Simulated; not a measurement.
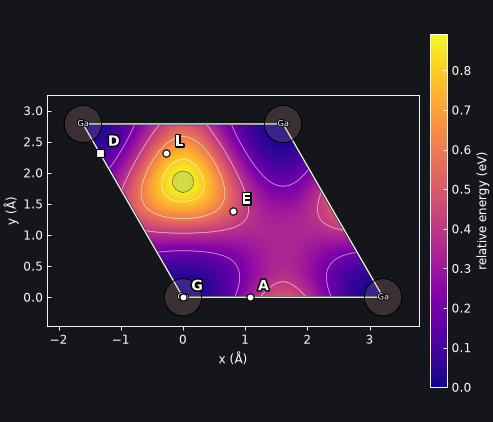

Cl on a GaN(001) slab cut from the P6_3mc phase, its upper half relaxed before the scan (8 atoms of substrate and one adsorbate in a 1 × 1 cell). Cl is moved over the surface cell; relaxed at each place: the height of the adsorbate's atoms; substrate rigid; the origin of the map has the adsorbate above Ga8. Places are given modulo a cell vector. The map is drawn in real space over the plane of the surface. The scan uses a 6 × 6 grid; 10 points were computed and 26 follow by symmetry. All energies are given in eV relative to the lowest grid point. With one adsorbate in each 1 × 1 cell, its nearest image is 3.2 Å away, so neighbouring adsorbates interact. Level of theory: DFT PBE, scalar-relativistic, plane waves, PAW. Settings: cutoff 420 eV, k-mesh 9×9×1, gaussian smearing 0.05 eV, spin-polarised.

The picture shows a smooth colour map with a few white contour lines, labelled circles for the atoms of the top layer and small ones for the second layer, the outline of one cell of the plane, lettered points. Between grid points the surface is interpolated.

Q: Is A the lowest point of the computed grid?

A: No. A lies 0.32 eV above the lowest grid point, which is at the top site over a surface Ga atom, (0/6, 0/6) of the cell vectors.

Q: Rank the lettered points by energy, lowest first.

A: G (0.00 eV), D (0.08 eV), A (0.32 eV), E (0.49 eV), L (0.68 eV).

PAW datasets: the set soft_1.

Cost: the run behind this (9 atoms in its input) needed 26 min of wall time on 2 threads of Arm Neoverse V2. The command was `dft run input.yaml --threads 2 --pin off --max-ram 6144MiB --backend cpu --events-out ev --progress --plain --runs-dir out`. The host was shared, and the program was a development build.
